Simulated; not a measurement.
# The vacancy V_F (site 2) in YF3 (Pnma) at charge −1

Aim: the structure, spin and electronic states of V_F (site 2) in YF3 (Pnma) with charge −1. The model is a cell of 64 host atoms with 1 F taken out.

Method: plane-wave PAW DFT, PBEsol; relaxation and single points of a defect supercell at fixed charge in a uniform background.

## (1) The structure

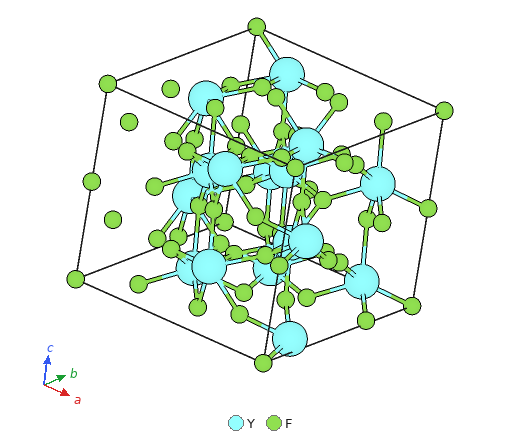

The starting structure, seen from a free direction (yttrium teal, fluorine green). Bonds to atoms that aren't drawn are left out. Some periodic images of atoms are drawn too.

The cell holds 63 atoms: 16 Y and 47 F. Its edges and angles: a = 9.320 Å, b = 9.320 Å, c = 8.738 Å, α = 90.0°, β = 90.0°, γ = 85.6°. It derives from YF3 (space group Pnma). Nearest the centre at fractional (0.614, 0.449, 0.689): Y36 at 2.28 Å, Y40 at 2.28 Å, Y37 at 2.30 Å, F47 at 2.50 Å, F42 at 2.56 Å, F22 at 2.57 Å, F59 at 2.58 Å, F28 at 2.58 Å. The cell carries charge −1.

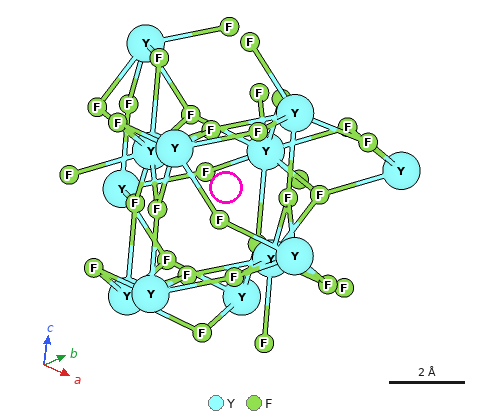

The atoms within 5 Å of the centre. A ring marks the centre wherever it is empty.

Structure file:

```xyz
63
Lattice="6.3310 6.8394 0.0000 -6.3310 6.8394 0.0000 0.0000 0.0000 8.7381" Properties=species:S:1:pos:R:3 pbc="T T T"
Y    -2.3368    5.1295    4.1010
Y     3.9943    5.1295    4.1010
Y    -0.8287    1.7098    1.9165
Y    -0.8287    8.5492    1.9165
Y     0.8287    5.1295    2.4525
Y     0.8287   11.9689    2.4525
Y    -3.9943    8.5492    0.2680
Y     2.3368    8.5492    0.2680
F     1.0450    2.9878    1.6515
F     1.0450    9.8272    1.6515
F     2.1205    3.8515    3.8360
F     2.1205   10.6909    3.8360
F    -2.1205    7.2712    0.5330
F     4.2105    7.2712    0.5330
F    -1.0450    6.4075    2.7175
F     5.2860    6.4075    2.7175
F    -3.0192    8.5492    2.5753
F     3.3118    8.5492    2.5753
F    -0.1463    5.1295    0.3908
F    -0.1463   11.9689    0.3908
F     0.1463    1.7098    3.9782
F     0.1463    8.5492    3.9782
F    -3.3118    5.1295    1.7937
F     3.0192    5.1295    1.7937
F    -5.2860    7.2712    1.6515
F     1.0450    7.2712    1.6515
F    -4.2105    6.4075    3.8360
F     2.1205    6.4075    3.8360
F    -2.1205    2.9878    0.5330
F    -2.1205    9.8272    0.5330
F    -1.0450    3.8515    2.7175
F    -1.0450   10.6909    2.7175
Y    -2.3368    5.1295    8.4700
Y     3.9943    5.1295    8.4700
Y    -0.8287    1.7098    6.2855
Y    -0.8287    8.5492    6.2855
Y     0.8287    5.1295    6.8216
Y     0.8287   11.9689    6.8216
Y    -3.9943    8.5492    4.6370
Y     2.3368    8.5492    4.6370
F     1.0450    2.9878    6.0206
F     1.0450    9.8272    6.0206
F     2.1205    3.8515    8.2051
F     2.1205   10.6909    8.2051
F    -2.1205    7.2712    4.9020
F     4.2105    7.2712    4.9020
F    -1.0450    6.4075    7.0865
F     5.2860    6.4075    7.0865
F    -3.0192    8.5492    6.9444
F     3.3118    8.5492    6.9444
F    -0.1463    5.1295    4.7598
F    -0.1463   11.9689    4.7598
F     0.1463    1.7098    8.3472
F     0.1463    8.5492    8.3472
F    -3.3118    5.1295    6.1627
F     3.0192    5.1295    6.1627
F    -5.2860    7.2712    6.0206
F    -4.2105    6.4075    8.2051
F     2.1205    6.4075    8.2051
F    -2.1205    2.9878    4.9020
F    -2.1205    9.8272    4.9020
F    -1.0450    3.8515    7.0865
F    -1.0450   10.6909    7.0865
```

Known beforehand: the electronic dielectric constant, (2.82, 2.74, 2.68), and the static one, (10.04, 9.91, 15.72), from a response run on this crystal (DFPT, PBEsol) at that run's own cell.

The cell's shortest repeat is 8.7 Å.

## (2) Relaxation, PBEsol

Each atom starts 0.05 Å or so off its site in a random direction. Forces are taken at one point at (¼, ¼, ¼). The cell holds 1 electron more than the neutral one, with a uniform background that keeps it neutral on the whole.

qm1.relax/input.yaml reads:

```yaml
crystal:
  lattice:
    - [6.33103595, 6.83936158, 0.0]
    - [-6.33103595, 6.83936158, 0.0]
    - [0.0, 0.0, 4.36903083]
  atoms:
    - { symbol: "Y", position: [0.19045052, 0.55954948, 0.93865484] }
    - { symbol: "Y", position: [0.69045052, 0.05954948, 0.93865484] }
    - { symbol: "Y", position: [0.05954948, 0.19045052, 0.43865484] }
    - { symbol: "Y", position: [0.55954948, 0.69045052, 0.43865484] }
    - { symbol: "Y", position: [0.44045052, 0.30954948, 0.56134516] }
    - { symbol: "Y", position: [0.94045052, 0.80954948, 0.56134516] }
    - { symbol: "Y", position: [0.30954948, 0.94045052, 0.06134516] }
    - { symbol: "Y", position: [0.80954948, 0.44045052, 0.06134516] }
    - { symbol: F, position: [0.30095837, 0.13589913, 0.3780092] }
    - { symbol: F, position: [0.80095837, 0.63589913, 0.3780092] }
    - { symbol: F, position: [0.44904163, 0.11410087, 0.8780092] }
    - { symbol: F, position: [0.94904163, 0.61410087, 0.8780092] }
    - { symbol: F, position: [0.36410087, 0.69904163, 0.1219908] }
    - { symbol: F, position: [0.86410087, 0.19904163, 0.1219908] }
    - { symbol: F, position: [0.38589913, 0.55095837, 0.6219908] }
    - { symbol: F, position: [0.88589913, 0.05095837, 0.6219908] }
    - { symbol: F, position: [0.38655222, 0.86344778, 0.58945129] }
    - { symbol: F, position: [0.88655222, 0.36344778, 0.58945129] }
    - { symbol: F, position: [0.36344778, 0.38655222, 0.08945129] }
    - { symbol: F, position: [0.86344778, 0.88655222, 0.08945129] }
    - { symbol: F, position: [0.13655222, 0.11344778, 0.91054871] }
    - { symbol: F, position: [0.63655222, 0.61344778, 0.91054871] }
    - { symbol: F, position: [0.11344778, 0.63655222, 0.41054871] }
    - { symbol: F, position: [0.61344778, 0.13655222, 0.41054871] }
    - { symbol: F, position: [0.11410087, 0.94904163, 0.3780092] }
    - { symbol: F, position: [0.61410087, 0.44904163, 0.3780092] }
    - { symbol: F, position: [0.13589913, 0.80095837, 0.8780092] }
    - { symbol: F, position: [0.63589913, 0.30095837, 0.8780092] }
    - { symbol: F, position: [0.05095837, 0.38589913, 0.1219908] }
    - { symbol: F, position: [0.55095837, 0.88589913, 0.1219908] }
    - { symbol: F, position: [0.19904163, 0.36410087, 0.6219908] }
    - { symbol: F, position: [0.69904163, 0.86410087, 0.6219908] }
  supercell: [1, 1, 2]
  defects: [{ vacancy: 57 }]
total_charge: -1
basis:
  ecutwfc: 420
  xc_grid: 2
hamiltonian:
  xc: pbesol
kpoints:
  mp_grid: { grid: [1, 1, 1], shift: [0.25, 0.25, 0.25] }
scf:
  occupations: { method: fixed }
  max_iter: 100
output:
  forces: true
  charged_corrections: { epsilon: [2.82, 2.74, 2.68], static_epsilon: [10.04, 9.91, 15.72] }
relax:
  f_tol: 0.02
  max_steps: 80
  random_displacement: { amplitude: 0.05, seed: 3888 }
checkpoint:
  write: "../qm1.relax.run"
  compress: false
  write_wavefunctions: true
  write_every: 100000
```

On the command line:

```bash
$ dft run input.yaml --threads 4 --pin off --max-ram 7536MiB --backend cpu --events-out ev --progress --plain --runs-dir out
```

Numbers of over 12 decimals in the logs are rounded to 6 here.

Output:

```text
[... repeated set-up lines and file paths are left out, and long positions are rounded to six places ...]
Engine: dft, aarch64-unknown-linux-gnu
Pseudopotentials: kind: paw
Pseudopotential: Y, paw, valence charge 11, recommended cutoff 420 eV (normal), Y.paw
Pseudopotential: F, paw, valence charge 7, recommended cutoff 420 eV (normal), F.paw
Functional definition: PBEsol
  exchange = pbesol_x
  correlation = pbesol_c
Crystal: 63 atoms, lattice volume = 756.720 Å³
Basis set: ecut = 420 eV, 14795 PW (Γ), exchange–correlation on 128×128×120 points (8 copies of the dense FFT grid, shifted against one another)
Bands: 316, of which v1, the nominal top of the filled ones, is band 253 counted from 1 (252 counted from 0)
Symmetry: 1 space group operations
k-points: 1
Non-local potential: Y, projectors of the file, l = 0: 3, l = 1: 2, l = 2: 2, l = 3: 1
Non-local potential: F, projectors of the file, l = 0: 2, l = 1: 2, l = 2: 1
PAW form: soft (Blöchl's): semilocal exchange-correlation on the pseudo side does not see the compensation charge
PAW frozen core: Y, regenerated for the run's functional, and the local potential with it (the file was generated under x = pbe(κ = 0.804, μ = 0.219515), c = pbe(β = 0.066725))
PAW frozen core: F, regenerated for the run's functional, and the local potential with it (the file was generated under x = pbe(κ = 0.804, μ = 0.219515), c = pbe(β = 0.066725))
PAW one-centre angular grid: Y, 590 points (default); XC on 64 Gauss nodes
PAW one-centre angular grid: F, 110 points (default); XC on 64 Gauss nodes
Initial density: superposition of atomic densities (neutral atoms scaled as one to the charged cell's electrons: chi_scale 0, normalization atom), corrected by the library's trained network
Initial wavefunctions: pseudopotential atomic-orbital guess
Functional: x = pbesol(κ = 0.804, μ = 0.123457), c = pbesol(β = 0.046)
SCF iter   1: F=—  HF=-98459.959989 eV  |F-HF|=—  |Δ(HF+E_count)|=         —  Δρ=2.82e-2  dr2=8.34e0  ethr=1.77e-3  ⟨swp⟩=4.0  Hψ=867  notcnv=0  defer=61
preconditioner: auto → Resta (q_TF=auto, 2.551 Å⁻¹)  ε∞=3.9  [insulator: Δε(μ)=2.582 eV  Ē_g=17.395 eV  n_scr=218 (ndim 8)  ℏωp=29.4 eV  f_vac=0.032  ε∞_Penn≈3.9]
SCF iter   2: F=—  HF=-98457.939167 eV  |F-HF|=—  |Δ(HF+E_count)|=    2.02e0  Δρ=8.54e-3  dr2=1.88e0  ethr=1.65e-3  ⟨swp⟩=3.0  Hψ=493  notcnv=0  defer=59
SCF iter   3: F=—  HF=-98457.455171 eV  |F-HF|=—  |Δ(HF+E_count)|=   4.84e-1  Δρ=4.45e-3  dr2=5.04e-1  ethr=3.71e-4  ⟨swp⟩=3.0  Hψ=351  notcnv=0  defer=61
SCF iter   4: F=—  HF=-98457.287355 eV  |F-HF|=—  |Δ(HF+E_count)|=   1.68e-1  Δρ=1.15e-3  dr2=1.45e-2  ethr=9.97e-5  ⟨swp⟩=3.0  Hψ=500  notcnv=0  defer=61
SCF iter   5: F=—  HF=-98457.287329 eV  |F-HF|=—  |Δ(HF+E_count)|=   2.69e-5  Δρ=7.64e-4  dr2=4.87e-3  ethr=2.87e-6  ⟨swp⟩=3.0  Hψ=583  notcnv=0  defer=61
SCF iter   6: F=—  HF=-98457.287574 eV  |F-HF|=—  |Δ(HF+E_count)|=   2.45e-4  Δρ=2.51e-4  dr2=5.95e-4  ethr=9.63e-7  ⟨swp⟩=3.0  Hψ=462  notcnv=0  defer=61
SCF iter   7: F=—  HF=-98457.287466 eV  |F-HF|=—  |Δ(HF+E_count)|=   1.08e-4  Δρ=7.22e-5  dr2=4.06e-5  ethr=1.18e-7  ⟨swp⟩=3.0  Hψ=462  notcnv=0  defer=61
SCF iter   8: F=-98457.287473 eV  HF=-98457.287474 eV  |F-HF|=2.90e-7  |Δ(HF+E_count)|=   7.19e-6  Δρ=2.04e-5  dr2=3.78e-6  ethr=1.98e-9  ⟨swp⟩=5.0  Hψ=826  notcnv=0
SCF 1 converged in 8 iterations: F = -98457.287473 eV  dr2 = 3.78e-6
  greatest PAW one-centre occupation: 0.993 electrons in one spin orbital (limit 2), on the Y atom at site 34 (counted from 0), in its partial waves of l = 0
relax step   1: F+E_penalty+E_count = -98457.28747332 eV  Δ(F+E_penalty+E_count) = +0.000e0 eV  max|allowed force component| = 1.748e0 eV/Å  Δτ_max = 0.0000 Å  (8 SCF iters, dr2 threshold 1.00e-5 eV, accepted)
[... the SCF cycles and remarks between the steps are left out from here to the last step ...]
relax step   2: F+E_penalty+E_count = -98458.01233661 eV  Δ(F+E_penalty+E_count) = -7.249e-1 eV  max|allowed force component| = 5.881e-1 eV/Å  Δτ_max = 0.1841 Å  (6 SCF iters, dr2 threshold 1.00e-4 eV, accepted)
relax step   3: F+E_penalty+E_count = -98458.23720490 eV  Δ(F+E_penalty+E_count) = -2.249e-1 eV  max|allowed force component| = 2.414e-1 eV/Å  Δτ_max = 0.0622 Å  (5 SCF iters, dr2 threshold 2.16e-5 eV, accepted)
relax step   4: F+E_penalty+E_count = -98458.29298237 eV  Δ(F+E_penalty+E_count) = -5.578e-2 eV  max|allowed force component| = 7.646e-2 eV/Å  Δτ_max = 0.0344 Å  (5 SCF iters, dr2 threshold 6.60e-6 eV, accepted)
relax step   5: F+E_penalty+E_count = -98458.29948255 eV  Δ(F+E_penalty+E_count) = -6.500e-3 eV  max|allowed force component| = 3.847e-2 eV/Å  Δτ_max = 0.0236 Å  (6 SCF iters, dr2 threshold 5.86e-7 eV, accepted)
relax step   6: F+E_penalty+E_count = -98458.30004547 eV  Δ(F+E_penalty+E_count) = -5.629e-4 eV  max|allowed force component| = 3.863e-2 eV/Å  Δτ_max = 0.0148 Å  (6 SCF iters, accepted)
SCF iter   1: F=—  HF=-98458.301082 eV  |F-HF|=—  |Δ(HF+E_count)|=         —  Δρ=8.24e-4  dr2=4.69e-3  ethr=8.21e-6  ⟨swp⟩=6.0  Hψ=623  notcnv=0  defer=61
SCF iter   2: F=—  HF=-98458.299977 eV  |F-HF|=—  |Δ(HF+E_count)|=   1.10e-3  Δρ=3.86e-4  dr2=9.16e-4  ethr=9.27e-7  ⟨swp⟩=2.0  Hψ=340  notcnv=0  defer=61
SCF iter   3: F=—  HF=-98458.299747 eV  |F-HF|=—  |Δ(HF+E_count)|=   2.30e-4  Δρ=1.04e-4  dr2=5.61e-5  ethr=1.81e-7  ⟨swp⟩=2.0  Hψ=493  notcnv=0  defer=59
SCF iter   4: F=—  HF=-98458.300895 eV  |F-HF|=—  |Δ(HF+E_count)|=   1.15e-3  Δρ=3.91e-5  dr2=8.47e-6  ethr=1.11e-8  ⟨swp⟩=2.0  Hψ=498  notcnv=0  defer=59
SCF iter   5: F=—  HF=-98458.300894 eV  |F-HF|=—  |Δ(HF+E_count)|=   7.01e-7  Δρ=8.03e-6  dr2=5.48e-7  ethr=1.67e-9  ⟨swp⟩=2.0  Hψ=498  notcnv=0  defer=59
SCF iter   6: F=-98458.300894 eV  HF=-98458.300894 eV  |F-HF|=4.96e-8  |Δ(HF+E_count)|=   1.12e-7  Δρ=4.08e-6  dr2=7.92e-8  ethr=1.98e-11  ⟨swp⟩=5.0  Hψ=969  notcnv=0
SCF 7 converged in 6 iterations: F = -98458.300894 eV  dr2 = 7.92e-8
relax step   7: F+E_penalty+E_count = -98458.30089428 eV  Δ(F+E_penalty+E_count) = -8.488e-4 eV  max|allowed force component| = 1.528e-2 eV/Å  Δτ_max = 0.0186 Å  (6 SCF iters, accepted)
NSCF: frozen V_eff on 1 k-points
the band table was solved once a step of the walk had ended and its energy, with any forces and stress, was formed, with the checks that follow a solve (1318 applications of the Hamiltonian). They found nothing against the state; [...]
SCF converged after 6 iterations
Free energy (F): -98458.300894 eV
Harris-Foulkes:  -98458.300894 eV  (|F-HF|=4.96e-8)
Internal energy: -98458.300894 eV  (E = F + TS)
E sigma→0 (E₀):  -98458.300894 eV
Fermi energy:    11.544878 eV
--- Per-component energies (eV) ---
  E_band       = -2581.590721
  E_kinetic    = 14611.859768
  E_local      = -32655.902175  (includes V_loc(G=0)·N_el)
  E_nonlocal   = 4285.661727
  E_hartree    = 11569.029366
  E_xc         = -6481.888601
  E_vxc        = -7989.030232  (∫ρ·V_xc dr)
  E_paw        = -53481.566065  (= ΣΔE_a)
  E_vpaw       = -3972.325337  (= ΣTr[D̂ρ^β])
  E_aug_tail   = 0.096213  (compensation charges beyond the density's cutoff)
  E_ewald      = -36309.966296
  E_core_change = 4.375168  (= ΣΔE_core)
  E_smearing   = -0.000000  (= −TS)
  E_closure    = -0.000000  (closes the sum)
  E_deformation_potential = -16.824090  (in the stress; not in F)
  Σ components = -98458.300894   (vs F -98458.300894, Δ=0.00e0)
--- Forces (eV/Å), atoms counted from 1 ---
  atom   1  Y     -0.00576030     0.00450295    -0.01055148
  atom   2  Y     -0.00423691    -0.00091859    -0.00853674
  [... 19 atoms left out ...]
  atom  22  F      0.00325082    -0.00260322     0.00330663
  [... 5 atoms left out ...]
  atom  28  F      0.00010294     0.00637577    -0.00273105
  [... 7 atoms left out ...]
  atom  36  Y     -0.00196503     0.00842124    -0.00481911
  atom  37  Y      0.00358077    -0.01405499     0.01248058
  [... 2 atoms left out ...]
  atom  40  Y      0.01442582     0.01528288    -0.00145800
  [... 1 atom left out ...]
  atom  42  F     -0.00257783     0.00432668    -0.00325223
  [... 4 atoms left out ...]
  atom  47  F     -0.00014003    -0.00029922    -0.00294098
  [... 2 atoms left out ...]
  atom  50  F      0.00317840    -0.00267206     0.00426677
  atom  51  F     -0.00240425     0.00268480     0.00442301
  [... 7 atoms left out ...]
  atom  59  F      0.00588331     0.00769863    -0.00187067
  [... 4 atoms left out ...]
  max |Σ_I F_I| component: 3.19e-5 eV/Å
--- Charged-cell corrections in eV (Makov–Payne, q = -1.000 e, ε = [10.040, 9.910, 15.720]) ---
  F (periodic)     = -98458.300894  (uncorrected; the corrections below are reported, never added to it)
  E_corr1          = +0.187644  (monopole, q²α_M/2ε̄L, of the cell on which ε is isotropic)
  F Makov-Payne    = -98458.113250  (F + E_corr1; no measured alignment; for a localised charge, not one spread in a band: unchecked)
  no potential alignment in this run, which stands beside a crystal: run the host's input off dft write-host-input, and read the two finished runs by dft place-levels (neither reads a slab, a wire or a sheet, whose cell leaves a vacuum)
--- Band table (eV) ---
  k-point 0: bands = ["-33.1570", "-33.1443", "-33.1435", "-33.1223", [... 308 left out ...] "15.4380", "15.4577", "15.4923", "15.5122"]
--- Relaxed structure (7 steps of the walk, 7 accepted, 0 SCFs on fresh bases) ---
  F+E_penalty+E_count = -98458.30089428 eV   max|allowed force component| = 1.528e-2 eV/Å
  atoms:
    - { symbol: Y, position: [0.187923, 0.559284, 0.469449] }
    - { symbol: Y, position: [0.690129, 0.058959, 0.469470] }
    [... 19 atoms left out ...]
    - { symbol: F, position: [0.636295, 0.612925, 0.455538] }
    [... 5 atoms left out ...]
    - { symbol: F, position: [0.632045, 0.299364, 0.442400] }
    [... 7 atoms left out ...]
    - { symbol: Y, position: [0.561987, 0.681583, 0.719293] }
    - { symbol: Y, position: [0.450345, 0.316977, 0.774325] }
    [... 2 atoms left out ...]
    - { symbol: Y, position: [0.801626, 0.438650, 0.542066] }
    [... 1 atom left out ...]
    - { symbol: F, position: [0.804789, 0.639071, 0.688648] }
    [... 4 atoms left out ...]
    - { symbol: F, position: [0.385488, 0.552381, 0.812452] }
    [... 2 atoms left out ...]
    - { symbol: F, position: [0.894661, 0.360025, 0.795166] }
    - { symbol: F, position: [0.361164, 0.385763, 0.540239] }
    [... 7 atoms left out ...]
    - { symbol: F, position: [0.632754, 0.296759, 0.944766] }
    [... 4 atoms left out ...]
```

Wall time 73 s (4 threads of Arm Neoverse V2, shared host); peak memory 1.7 GiB; 4.6 min of CPU time.

The steps of the relaxation:

```tsv
step	energy less that of the first step (eV)	largest force component (eV/Å)
1	0.0000	1.7481
2	-0.7249	0.5881
3	-0.9497	0.2414
4	-1.0055	0.0765
5	-1.0120	0.0385
6	-1.0126	0.0386
7	-1.0134	0.0153
```

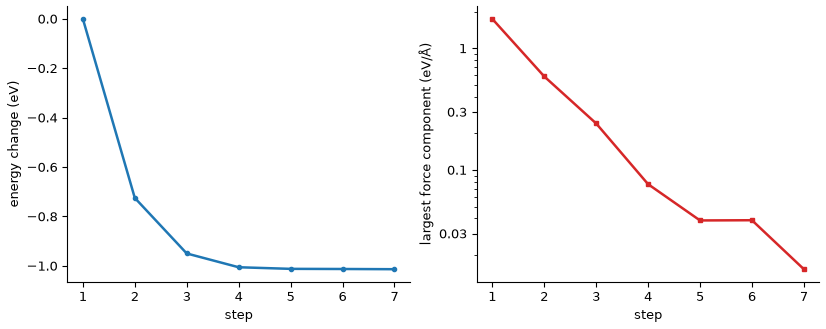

Energy and largest force along the relaxation.

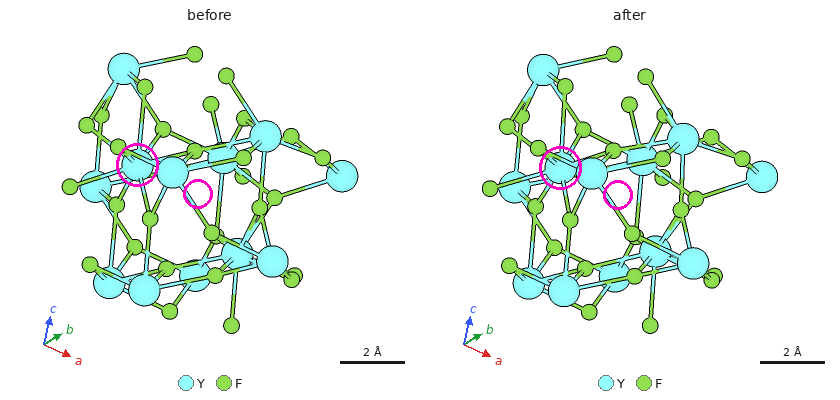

Before and after: the atoms that start within 5 Å of the centre. Y37, which moves most, is ringed if it is among them. A ring with no atom in it marks the empty centre.

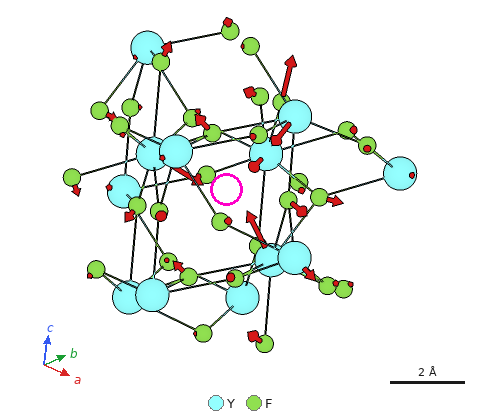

Displacements in the relaxation from the typed sites near the centre, exaggerated, the mean shift taken out; the longest in the cell stands for 0.14 Å. A ring marks the centre wherever it is empty.

The atoms that moved most (Å, from the sites as typed, ahead of the random displacement, the mean shift of all atoms taken out):

```tsv
atom	dx	dy	dz	length
Y37	0.019	0.121	-0.058	0.136
F54	-0.100	0.028	0.084	0.134
Y40	-0.036	-0.064	0.097	0.121
Y8	-0.056	-0.029	-0.101	0.120
Y36	0.075	-0.041	-0.003	0.085
F50	0.076	0.035	0.001	0.084
F59	0.010	-0.047	0.047	0.068
F18	0.027	-0.048	0.039	0.067
```

The largest force component ends at 0.0153 eV/Å, within the tolerance of 0.02 eV/Å. The energy fell by 1.01 eV, counted from the randomly displaced start.

The atoms nearest to the centre after the run:

```tsv
atom	distance (Å)
Y40	2.165
Y37	2.166
Y36	2.200
F47	2.513
F28	2.565
F22	2.566
F42	2.604
F59	2.646
```

(Continued in part 2 of 2.)

[Logs are printed without paths, hosts, clocks, repeated set-up lines and the standing remarks that a program may print on its own settings, such as how far it seeks lower states.]

[Hosts, paths, dates, database ids (printed as entryN), source tags and the programs' standing remarks are cut or masked in the printed files.]

[A defect's name tells the site on which it was built; relaxed atoms can leave that site.]

[For some hosts the program warned that the k-mesh of the response run may be too coarse for force constants and the static dielectric constant; such warnings are not shown here.]
